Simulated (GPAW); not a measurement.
# Be₂C: which peaks come from the k-mesh?

Be₂C, cubic, space group Fm3̄m (No. 225); a = 4.330 Å. Two runs with PBE in GPAW differ in the mesh of k-points. The plot shows ε₂, with Lorentzian lines of 0.30 eV full width. The finer run also keeps more bands (23 against 17), which lie too high to show in the plot.

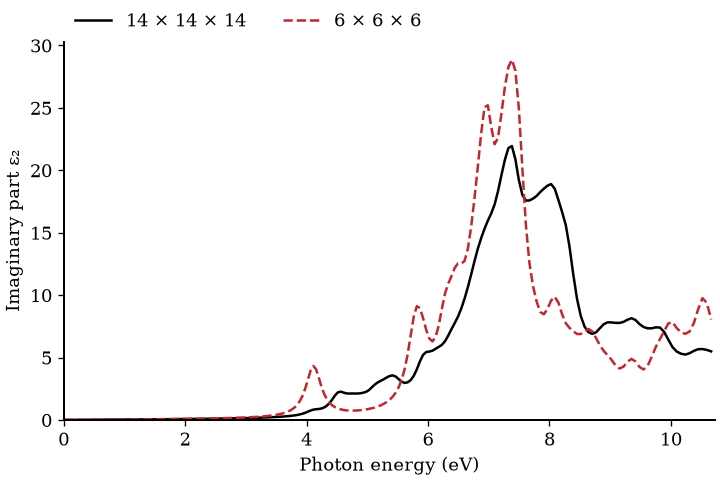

The two curves differ by up to 35 % of the tallest peak. The coarse mesh has peaks at 4.1 and 7.0 eV where the fine one gives less than two thirds of the height. With few points each transition shows as a line of its own, so such peaks belong largely to the sampling, not to the crystal. The finer curve still shows ripples too, so it isn't settled either.

Unless a measurement is named, the values are calculated.

Measured cost of this study's runs, whether or not they are used above (GPAW, PBE, Be2C, 3 atoms, cutoff 500 eV), all on 1 thread of Arm Neoverse V2, shared host:

| run | k-mesh | local-field cutoff | wall time |
| --- | --- | --- | --- |
| SCF | 9×9×9 | – | 3.6 s |
| states at fixed density | 14×14×14 | – | 19 s |
| dielectric function | 14×14×14 | 60 eV | 3.5 s |
| states at fixed density | 6×6×6 | – | 3.5 s |
| dielectric function | 6×6×6 | 60 eV | 1.8 s |

Each time is that of one step. Some steps read the files of earlier runs, which need not all be listed here.
